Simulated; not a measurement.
# hypothetical GdCd2Si2: which magnetic order is lowest, part 2 of 2

Does hypothetical GdCd2Si2 prefer parallel or opposed moments?

Plane-wave spin-polarised DFT; first run at PBEsol with U = 7.8 eV on Gd f; each input names its own settings.

So far: Set-up; A first, coarse relaxation; Relaxing the structure. The relaxed cell has a = 4.130, c = 11.838 Å (conventional setting).

## (4) Run 1 (ferro +)

Level of this step: PBEsol with U = 7.8 eV on Gd f; plane-wave spin-polarised DFT, collinear, default PAW files, self-consistent single point.

The first start has every moment pointing the same way.

File input.yaml:

```yaml
crystal:
  lattice:
    - [-2.06521963, 2.06521963, 5.91883261]
    - [2.06521963, -2.06521963, 5.91883261]
    - [2.06521963, 2.06521963, -5.91883261]
  atoms:
    - { symbol: Gd, position: [0.0, 0.0, 0.0], spin: 7.0 }
    - { symbol: Cd, position: [0.25, 0.75, 0.5] }
    - { symbol: Cd, position: [0.75, 0.25, 0.5] }
    - { symbol: Si, position: [0.59796698, 0.59796698, 0.0] }
    - { symbol: Si, position: [0.40203302, 0.40203302, 0.0] }
magnetization:
  spin_polarized: true
kpoints:
  mp_grid: { grid: [12, 12, 12] }
hamiltonian:
  xc: pbesol
  hubbard: { sites: [{ species: Gd, l: f, u_eff: 7.8 }] }
scf:
  occupations: { method: fermi_dirac, width: 0.15 }
  lower_state_search: "off"
checkpoint:
  write: ground.run
  compress: false
  write_wavefunctions: false
  write_every: 100000
```

Started as:

```
> dft run input.yaml --threads 2 --pin off --max-ram 5120MiB --backend cpu --events-out ev --progress --plain --runs-dir out
```

Numbers of over 12 decimals in the logs are rounded to 6 here.

The log of the run:

```text
[...]
Crystal: 5 atoms, lattice volume = 100.978 Å³
Basis set: ecut = 420 eV, 1951 PW (Γ), FFT grids on a1+a3, a2+a3, a3
Bands: 44, of which v1, the nominal top of the filled ones, is band 33 counted from 1 (32 counted from 0)
Symmetry: 16 space group operations
[...]
k-points: 163 of 1728
[...]
Starting moments: Σ|m| = 7 μB on 1 of 5 sites
[...]
SCF iter   1: F=—  HF=-26841.797225 eV  |F-HF|=—  |Δ(HF+E_count)|=         —  Δρ=1.73e-1 (↑1.47e-1 ↓1.73e-1)  dr2=2.05e1  dr2_m=2.21e1  M=7.629 μB ∫|m|=7.862 μB  β_m=1.00  ethr=3.10e-3  ⟨swp⟩=5.9  Hψ=52488  notcnv=0
[...]
SCF iter  14: F=-26840.235109 eV  HF=-26840.235109 eV  |F-HF|=2.07e-8  |Δ(HF+E_count)|=   3.84e-8  Δρ=2.43e-6 (↑2.41e-6 ↓2.43e-6)  dr2=2.57e-8  dr2_m=7.00e-11  M=7.127 μB ∫|m|=7.306 μB  ethr=1.52e-10  ⟨swp⟩=4.9  Hψ=45343  notcnv=0
SCF 1, on 44 bands, converged in 14 iterations: F = -26840.235109 eV; the run's SCF on all bands comes behind
[...]
The result of the SCF on 44 bands, without forces or a stress, told ahead of the SCF on all bands, whose result is the run's:
SCF converged after 14 iterations
Magnetization: 7.1271 μB (36.5635 up, 29.4365 down)
Absolute magnetization: 7.3078 μB (∫|ρ↑−ρ↓|, with the PAW one-centre terms)
[...]
Per-site moments (μB) at R_I (Å): [(7.103244, 1.296272), (-0.00833423, 1.129987), (-0.00833423, 1.129987), (-0.016454, 0.956753), (-0.016454, 0.956753)]
Free energy (F): -26840.235109 eV
[...]
Internal energy: -26840.109275 eV  (E = F + TS)
E sigma→0 (E₀):  -26840.172192 eV
Entropy (-TS):   -0.125834 eV (-25.167 meV/atom)
Fermi energy:    13.507679 eV
[...]
--- Band table (eV; the first three rows and the last of 326) ---
  k-point 0 ↑: bands = [... 29 lower, 5.2526, 6.8190, 6.9931, 11.6468, 11.6468, 12.1795, 12.9464, 12.9464, ... 7 higher]
  k-point 1 ↑: bands = [... 29 lower, 5.1541, 6.9043, 7.0636, 11.2495, 11.5851, 11.7043, 12.1635, 13.5901, ... 7 higher]
  k-point 2 ↑: bands = [... 29 lower, 4.9100, 7.1020, 7.2300, 10.5352, 11.1335, 11.1486, 11.3621, 14.6202, ... 7 higher]
  k-point 162 ↓: bands = [... 29 lower, 14.0511, 14.0511, 14.7572, 15.8337, 15.9321, 15.9321, 16.3986, 16.9393, ... 7 higher]
Bands: 45, of which v1, the nominal top of the filled ones, is band 33 counted from 1 (32 counted from 0)
[...]
SCF iter   2: F=-26840.235109 eV  HF=-26840.235109 eV  |F-HF|=8.81e-9  |Δ(HF+E_count)|=   1.40e-8  Δρ=1.43e-6 (↑1.40e-6 ↓1.43e-6)  dr2=1.36e-8  dr2_m=7.17e-11  M=7.127 μB ∫|m|=7.306 μB  ethr=3.62e-11  ⟨swp⟩=6.5  Hψ=50438  notcnv=0
SCF 2 converged in 2 iterations: F = -26840.235109 eV  dr2 = 1.36e-8
SCF converged after 16 iterations (14 of them on 44 bands)
Magnetization: 7.1271 μB (36.5635 up, 29.4365 down)
Absolute magnetization: 7.3078 μB (∫|ρ↑−ρ↓|, with the PAW one-centre terms)
[...]
Per-site moments (μB) at R_I (Å): [(7.103243, 1.296272), (-0.00833425, 1.129987), (-0.00833425, 1.129987), (-0.016454, 0.956753), (-0.016454, 0.956753)]
Free energy (F): -26840.235109 eV
[...]
Internal energy: -26840.109275 eV  (E = F + TS)
E sigma→0 (E₀):  -26840.172192 eV
Entropy (-TS):   -0.125834 eV (-25.167 meV/atom)
Fermi energy:    13.507684 eV
[...]
--- Band table (eV; the first three rows and the last of 326) ---
  k-point 0 ↑: bands = [... 29 lower, 5.2526, 6.8190, 6.9931, 11.6468, 11.6468, 12.1795, 12.9464, 12.9464, ... 8 higher]
  k-point 1 ↑: bands = [... 29 lower, 5.1541, 6.9043, 7.0636, 11.2495, 11.5851, 11.7043, 12.1635, 13.5901, ... 8 higher]
  k-point 2 ↑: bands = [... 29 lower, 4.9100, 7.1020, 7.2300, 10.5352, 11.1335, 11.1486, 11.3620, 14.6202, ... 8 higher]
  k-point 162 ↓: bands = [... 29 lower, 14.0512, 14.0512, 14.7572, 15.8337, 15.9322, 15.9322, 16.3986, 16.9393, ... 8 higher]
Occupation matrices written to <dir>
```

Wall time 74 s (2 threads of Arm Neoverse V2, shared host); peak memory 1.3 GiB; 2.4 min of CPU time.

Reading the cycles: dr2 is the Hartree energy of the density residual (eV), the measure of convergence; HF is the Harris–Foulkes estimate of the energy, which meets the free energy F at convergence.

Site moment by atom:

```csv
atom,site moment (μB)
Gd1,7.10
Cd2,-0.01
Cd3,-0.01
Si4,-0.02
Si5,-0.02
```

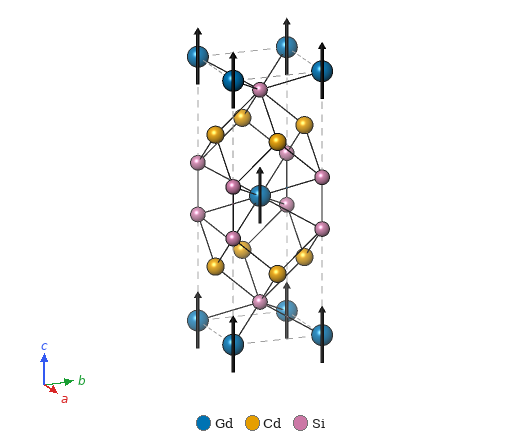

Site moment as arrows, the longest 7.10 μB. Up and down stand for the sign. Arrows give size and sign along the axis of quantisation, drawn up and down the page. Some periodic images of atoms are drawn too.

The run ends ferromagnetic, with moments up to 7.10 μB.

## (5) Start 2: antiferro q=(0,0,1/2) +−

Wavevectors q are in fractions of the reciprocal vectors of the first cell as typed.

Opposed moments come next; the k mesh has the same density, so that energies compare.

The cell is doubled to 10 atoms to hold this order.

input.yaml, the sections that differ from step 4:

```yaml
crystal:
  lattice:
    - [-2.06521963, 2.06521963, 5.91883261]
    - [2.06521963, -2.06521963, 5.91883261]
    - [4.13043926, 4.13043926, -11.83766522]
  atoms:
    - { symbol: Gd, position: [0.0, 0.0, 0.0], spin: 7.0 }
    - { symbol: Gd, position: [0.0, 0.0, 0.5], spin: -7.0 }
    - { symbol: Cd, position: [0.25, 0.75, 0.25] }
    - { symbol: Cd, position: [0.25, 0.75, 0.75] }
    - { symbol: Cd, position: [0.75, 0.25, 0.25] }
    - { symbol: Cd, position: [0.75, 0.25, 0.75] }
    - { symbol: Si, position: [0.59796698, 0.59796698, 0.0] }
    - { symbol: Si, position: [0.59796698, 0.59796698, 0.5] }
    - { symbol: Si, position: [0.40203302, 0.40203302, 0.0] }
    - { symbol: Si, position: [0.40203302, 0.40203302, 0.5] }
kpoints:
  mp_grid: { grid: [12, 12, 6] }
# magnetization, hamiltonian, scf, checkpoint: as in step 4
```

The log of the run:

```text
[...]
Crystal: 10 atoms, lattice volume = 201.957 Å³
Basis set: ecut = 420 eV, 3925 PW (Γ), FFT grids on a1+a2+a3, a2, −a1+a2
Bands: 88, of which v1, the nominal top of the filled ones, is band 66 counted from 1 (65 counted from 0)
Symmetry: 8 space group operations
[...]
k-points: 154 of 864
[...]
Starting moments: Σ|m| = 14 μB on 2 of 10 sites
Starting magnetic order: antiferromagnet; a translation exchanges its spin sublattices: spin-degenerate at every k-point
[...]
SCF iter   1: F=—  HF=-53683.757085 eV  |F-HF|=—  |Δ(HF+E_count)|=         —  Δρ=1.61e-1 (↑1.61e-1 ↓1.61e-1)  dr2=4.11e1  dr2_m=4.41e1  M=0.000 μB ∫|m|=15.660 μB  β_m=1.00  ethr=3.10e-3  ⟨swp⟩=5.8  Hψ=50440  notcnv=0
[...]
SCF iter  15: F=-53680.480271 eV  HF=-53680.480271 eV  |F-HF|=1.32e-8  |Δ(HF+E_count)|=   2.07e-8  Δρ=1.46e-6 (↑1.46e-6 ↓1.46e-6)  dr2=1.78e-8  dr2_m=2.86e-11  M=0.000 μB ∫|m|=14.618 μB  ethr=7.58e-11  ⟨swp⟩=6.6  Hψ=45591  notcnv=0
SCF 1, on 88 bands, converged in 15 iterations: F = -53680.480271 eV; the run's SCF on all bands comes behind
[...]
SCF converged after 15 iterations
Magnetization: 0.0000 μB (66.0000 up, 66.0000 down)
Absolute magnetization: 14.6220 μB (∫|ρ↑−ρ↓|, with the PAW one-centre terms)
[...]
Per-site moments (μB) at R_I (Å): [(7.120009, 1.296272), (-7.120009, 1.296272), (4.827861617150767e-17, 1.129987), (-1.6292732682952163e-16, 1.129987), (2.000978466380277e-16, 1.129987), (2.1441971214795553e-17, 1.129987), (-0.000711611, 0.956753), (0.000711611, 0.956753), (-0.000711611, 0.956753), (0.000711611, 0.956753)]
Free energy (F): -53680.480271 eV
[...]
Internal energy: -53680.229713 eV  (E = F + TS)
E sigma→0 (E₀):  -53680.354992 eV
Entropy (-TS):   -0.250558 eV (-25.056 meV/atom)
Fermi energy:    13.502974 eV
[...]
--- Band table (eV; the first three rows and the last of 308) ---
  k-point 0 ↑: bands = [... 62 lower, 11.7086, 12.3784, 12.9240, 12.9274, 13.3905, 14.2019, 14.2111, 15.1552, ... 18 higher]
  k-point 1 ↑: bands = [... 62 lower, 11.6348, 11.8283, 12.1959, 13.6509, 13.7340, 13.8816, 14.3716, 15.3015, ... 18 higher]
  k-point 2 ↑: bands = [... 62 lower, 11.2277, 11.2367, 11.3929, 14.3275, 14.5706, 14.6026, 14.7105, 15.1851, ... 18 higher]
  k-point 153 ↓: bands = [... 62 lower, 11.8660, 11.8935, 11.9067, 12.9860, 13.3719, 13.5928, 13.8722, 14.1022, ... 18 higher]
Bands: 90, of which v1, the nominal top of the filled ones, is band 66 counted from 1 (65 counted from 0)
[...]
SCF iter   3: F=-53680.480271 eV  HF=-53680.480271 eV  |F-HF|=1.42e-9  |Δ(HF+E_count)|=   1.28e-9  Δρ=3.62e-7 (↑3.62e-7 ↓3.62e-7)  dr2=2.64e-9  dr2_m=1.20e-11  M=0.000 μB ∫|m|=14.618 μB  ethr=7.26e-12  ⟨swp⟩=1.0  Hψ=36475  notcnv=0
SCF 2 converged in 3 iterations: F = -53680.480271 eV  dr2 = 2.64e-9
SCF converged after 18 iterations (15 of them on 88 bands)
Magnetization: 0.0000 μB (66.0000 up, 66.0000 down)
Absolute magnetization: 14.6220 μB (∫|ρ↑−ρ↓|, with the PAW one-centre terms)
[...]
Per-site moments (μB) at R_I (Å): [(7.120009, 1.296272), (-7.120009, 1.296272), (-4.824438854411429e-16, 1.129987), (3.1120544424299706e-16, 1.129987), (5.092896981439816e-16, 1.129987), (-4.332316975138763e-16, 1.129987), (-0.000711605, 0.956753), (0.000711605, 0.956753), (-0.000711605, 0.956753), (0.000711605, 0.956753)]
Free energy (F): -53680.480271 eV
[...]
Internal energy: -53680.229714 eV  (E = F + TS)
E sigma→0 (E₀):  -53680.354993 eV
Entropy (-TS):   -0.250557 eV (-25.056 meV/atom)
Fermi energy:    13.502981 eV
[...]
--- Band table (eV; the first three rows and the last of 308) ---
  k-point 0 ↑: bands = [... 62 lower, 11.7086, 12.3784, 12.9240, 12.9274, 13.3905, 14.2019, 14.2111, 15.1552, ... 20 higher]
  k-point 1 ↑: bands = [... 62 lower, 11.6348, 11.8284, 12.1959, 13.6509, 13.7340, 13.8816, 14.3716, 15.3015, ... 20 higher]
  k-point 2 ↑: bands = [... 62 lower, 11.2278, 11.2367, 11.3929, 14.3275, 14.5706, 14.6026, 14.7105, 15.1851, ... 20 higher]
  k-point 153 ↓: bands = [... 62 lower, 11.8660, 11.8935, 11.9067, 12.9860, 13.3719, 13.5928, 13.8722, 14.1022, ... 20 higher]
Occupation matrices written to <dir>
```

The job ended after 3 min (2 threads; peak memory 3.7 GiB).

Site moment by atom:

```csv
atom,site moment (μB)
Gd1,7.12
Gd2,-7.12
Cd3,0.00
Cd4,0.00
Cd5,0.00
Cd6,0.00
Si7,0.00
Si8,0.00
Si9,0.00
Si10,0.00
```

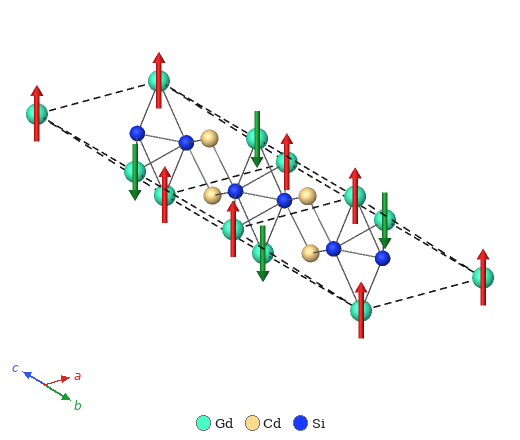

Site moment as arrows, the longest 7.12 μB. Up and down stand for the sign. Arrows give size and sign along the axis of quantisation, drawn up and down the page. The two directions have two colours. Bonds to atoms that aren't drawn are left out. Some periodic images of atoms are drawn too.

The run ends antiferromagnetic, with moments up to 7.12 μB, 1.01 meV an atom below the first run in free energy.

## (6) Run 3 (antiferro q=(0,1/2,0) +−)

The cell is doubled to 10 atoms to hold this order.

This run holds the same structure in another cell (b 6.600 → 13.200 Å, c 13.200 → 6.600 Å).

input.yaml, the sections that differ from step 5:

```yaml
crystal:
  lattice:
    - [-2.06521963, 2.06521963, 5.91883261]
    - [4.13043926, -4.13043926, 11.83766522]
    - [2.06521963, 2.06521963, -5.91883261]
  atoms:
    - { symbol: Gd, position: [0.0, 0.0, 0.0], spin: 7.0 }
    - { symbol: Gd, position: [0.0, 0.5, 0.0], spin: -7.0 }
    - { symbol: Cd, position: [0.25, 0.375, 0.5] }
    - { symbol: Cd, position: [0.25, 0.875, 0.5] }
    - { symbol: Cd, position: [0.75, 0.125, 0.5] }
    - { symbol: Cd, position: [0.75, 0.625, 0.5] }
    - { symbol: Si, position: [0.59796698, 0.29898349, 0.0] }
    - { symbol: Si, position: [0.59796698, 0.79898349, 0.0] }
    - { symbol: Si, position: [0.40203302, 0.20101651, 0.0] }
    - { symbol: Si, position: [0.40203302, 0.70101651, 0.0] }
kpoints:
  mp_grid: { grid: [12, 6, 12] }
# magnetization, hamiltonian, scf, checkpoint: as in step 5
```

The log of the run:

```text
[...]
spin=Collinear: Kerker preconditioning applied to the charge; magnetization (m = ρ↑ − ρ↓) channel mixes plain (no charge-response kernel on spin).
SCF iter   2: F=—  HF=-53680.487874 eV  |F-HF|=—  |Δ(HF+E_count)|=   1.29e-4  Δρ=2.45e-6 (↑2.45e-6 ↓2.45e-6)  dr2=5.97e-8  dr2_m=1.97e-9  M=0.000 μB ∫|m|=14.700 μB  β_m=0.58  ethr=7.44e-11  ⟨swp⟩=9.6  Hψ=91926  notcnv=0
[key lines of the parts left out:]
SCF converged after 14 iterations
Magnetization: 0.0000 μB (66.0000 up, 66.0000 down)
Free energy (F): -53680.487874 eV
Fermi energy:    13.503396 eV
```

Run time: 4.4 min. Hardware: 2 threads; peak memory 4.7 GiB.

The run was cut off at the time limit after its SCF loop had closed; no result of it is taken.

## (7) Ranking

Lowest of the starts tried; no proof of the ground state. The states reached:

```csv
typed order,final state,order kept,energy over the lowest (meV an atom),energy (meV a magnetic atom),largest moment (μB),net moment (μB a cell),atoms
"antiferro q=(0,0,1/2) +-",antiferromagnetic,yes,0,0,7.12,0,10
ferro +,ferromagnetic,yes,1.005,5.027,7.103,7.127,5
```

## (8) Outcome

```
lowest of the finished runs       : antiferromagnetic (typed antiferro q=(0,0,1/2) +−)
largest site moment in that state : 7.12 μB
net moment a cell in that state   : 0 μB
next state                        : ferromagnetic, 5.03 meV a magnetic atom higher
```

In words: Of the runs that finished, the antiferromagnetic state from the start «antiferro q=(0,0,1/2) +−» lies lowest, with moments up to 7.12 μB, 5.0 meV a magnetic atom below the next, a ferromagnetic state. The ranking misses a lower state: the start «antiferro q=(0,1/2,0) +−» had converged 0.76 meV an atom below the lowest ranked state before its run was cut in a later stage. When it was cut no result file was written. The moments on Gd change by no more than 1 % between the orders, so they keep their size. Not in the ranking, since the run did not finish: «antiferro q=(0,1/2,0) +−». When it was cut, «antiferro q=(0,1/2,0) +−» had a Harris–Foulkes energy 0.76 meV an atom below the lowest ranked state, so the ranking may miss the ground state. Over both relaxations the volume changed by -3.2 %. The shortest Gd–Gd distance went from 4.39 to 4.13 Å.

To bear in mind: Only free energies at a smearing of 0.15 eV are compared; with states at the Fermi level the differences shift at zero width. Only the starts of this study were tried; further patterns, canted and longer-period orders are not in the ranking. This is not the lowest state: the start «antiferro q=(0,1/2,0) +−» had converged 0.76 meV an atom lower before its run was cut in a later stage, so the results are those of an excited state. The program's own search for lower states was off in the run that this rests on. The 4f shell is half filled, so it carries no orbital moment to first order.

[Logs and program files are shortened in this print: banners, set-up blocks, solver, clock and traceback lines can be left out without a mark of their own.]

[Logs are printed without paths, hosts, clocks, repeated set-up lines and the standing remarks that a program may print on its own settings, such as how far it seeks lower states.]

[Hosts, paths, dates, database ids (printed as entryN), source tags and the programs' standing remarks are cut or masked in the printed files.]

[Where a cell is said to come from a database of computed structures, the database is the Materials Project.]
